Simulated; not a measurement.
# NiSb2: one candidate structure

Aim: relax NiSb2 from this start, structure reported for this formula (Pnnm, No. 58), and see where it ends.

Program: an electronic-structure code. Level of theory: DFT PBE, scalar-relativistic, plane waves, PAW. These are calculated values, not measurements.

### Step 1. The structure to begin with

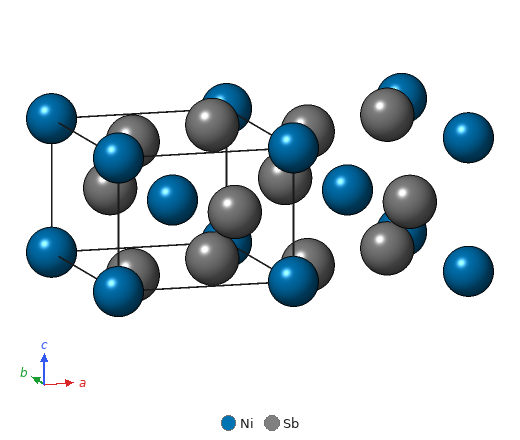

Start, viewed slightly off an axis; nickel blue, antimony grey. 2×1×1 cells are drawn. Atoms on the faces are drawn again on the opposite ones.

As a file:

```
Ni Sb
1.0
     5.18230    0.00000    0.00000
     0.00000    6.31680    0.00000
     0.00000    0.00000    3.84030
Ni Sb
2 4
Direct
  0.00000 0.00000 0.00000
  0.50000 0.50000 0.50000
  0.21890 0.35930 0.00000
  0.78110 0.64070 0.00000
  0.71890 0.14070 0.50000
  0.28110 0.85930 0.50000
```

### Step 2. A first look at the start

input.yaml

```yaml
crystal:
  lattice:
    - [5.1823, 0.0, 0.0]
    - [0.0, 6.3168, 0.0]
    - [0.0, 0.0, 3.8403]
  atoms:
    - { symbol: Ni, position: [0.0, 0.0, 0.0], spin: 2.0 }
    - { symbol: Ni, position: [0.5, 0.5, 0.5], spin: 2.0 }
    - { symbol: Sb, position: [0.2189, 0.3593, 0.0] }
    - { symbol: Sb, position: [0.7811, 0.6407, 0.0] }
    - { symbol: Sb, position: [0.7189, 0.1407, 0.5] }
    - { symbol: Sb, position: [0.2811, 0.8593, 0.5] }
basis:
  ecutwfc: 420
kpoints:
  mp_grid: { grid: [4, 4, 6] }
hamiltonian:
  xc: pbe
scf:
  occupations: { method: gaussian, width: 0.1 }
  lower_state_search: "off"
output:
  forces: true
  stress: true
  eigenvalues: true
  populations: true
magnetization:
  spin_polarized: true
```

On the command line:

```console
dft run input.yaml --threads 1 --pin off --max-ram 2560MiB --backend cpu --events-out ev --progress --plain --runs-dir out
```

What it wrote, shortened:

```text
Warning: RAYON_NUM_THREADS=1 ignored (pool sized by the plan → 1); use --threads N
[...]
Pseudopotentials: kind: paw
Pseudopotential: Ni, paw, valence charge 18, recommended cutoff 420 eV (normal), Ni.paw
Pseudopotential: Sb, paw, valence charge 15, recommended cutoff 420 eV (normal), Sb.paw
Functional definition: PBE
[...]
Crystal: 6 atoms, lattice volume = 125.714 Å³
Basis set: ecut = 420 eV, 2457 PW (Γ), exchange–correlation on 72×90×54 points (8 copies of the dense FFT grid, shifted against one another)
Bands: 60, of which v1, the nominal top of the filled ones, is band 48 counted from 1 (47 counted from 0)
Symmetry: 8 space group operations
Space group: Pnnm (ITA 58), of the structure as read, at distance tolerance 5.0e-5 Å
Magnetic group: BNS 58.393 (UNI 491), of the structure as read, at distance tolerance 5.0e-5 Å
k-points: 36 of 96
[...]
WARN: the starting moments were not kept: the SCF closed with an absolute magnetisation of 6.8e-6 μB, where they sum to 4 μB in size (2 sites). That is at most 0.1 of that sum. Measured as dr2_m measures the in/out step, that magnetisation stands 3.3e-11 eV from none, at or under the [...]
--- Forces (eV/Å), atoms counted from 1 ---
  atom   1  Ni     0.00000000     0.00000000     0.00000000
  atom   2  Ni     0.00000000     0.00000000     0.00000000
  atom   3  Sb     0.00712107    -0.08876804     0.00000000
  atom   4  Sb    -0.00712107     0.08876804     0.00000000
  atom   5  Sb     0.00712107     0.08876804     0.00000000
  atom   6  Sb    -0.00712107    -0.08876804     0.00000000
[...]
--- Stress (GPa, compression-positive) ---
        3.127802       0.000000       0.000000
        0.000000       2.931922       0.000000
        0.000000       0.000000       2.901546
  P = ⅓ Tr σ = 2.9871 GPa (29.871 kbar)
--- Band table (eV; the first three rows and the last of 72) ---
[...]
--- Löwdin populations: 6 sites ---
  site symbol       q [e]    m [muB]
     0     Ni     17.6127    -0.0000
     1     Ni     17.6127    -0.0000
     2     Sb     15.0525     0.0000
     3     Sb     15.0525     0.0000
     4     Sb     15.0525     0.0000
     5     Sb     15.0525     0.0000
  spilling = 0.005883 (of n_electrons = 96.000000)
```

Run time: 51 s. Hardware: 1 thread of Arm Neoverse V2, shared host; peak memory 0.64 GiB.

Site by site:

| atom | Löwdin electrons |
| --- | --- |
| Ni1 | 17.61 |
| Ni2 | 17.61 |
| Sb3 | 15.05 |
| Sb4 | 15.05 |
| Sb5 | 15.05 |
| Sb6 | 15.05 |

The Löwdin counts miss 0.57 of the 96 electrons, which the atomic orbitals do not span, so they are no charges.

The probe gives pressure 3.0 GPa, largest force 0.09 eV/Å, gap on this mesh none (metal). The gap decides the next run's mesh: 8×6×10 points.

(Part 1 of 3 ends here.)
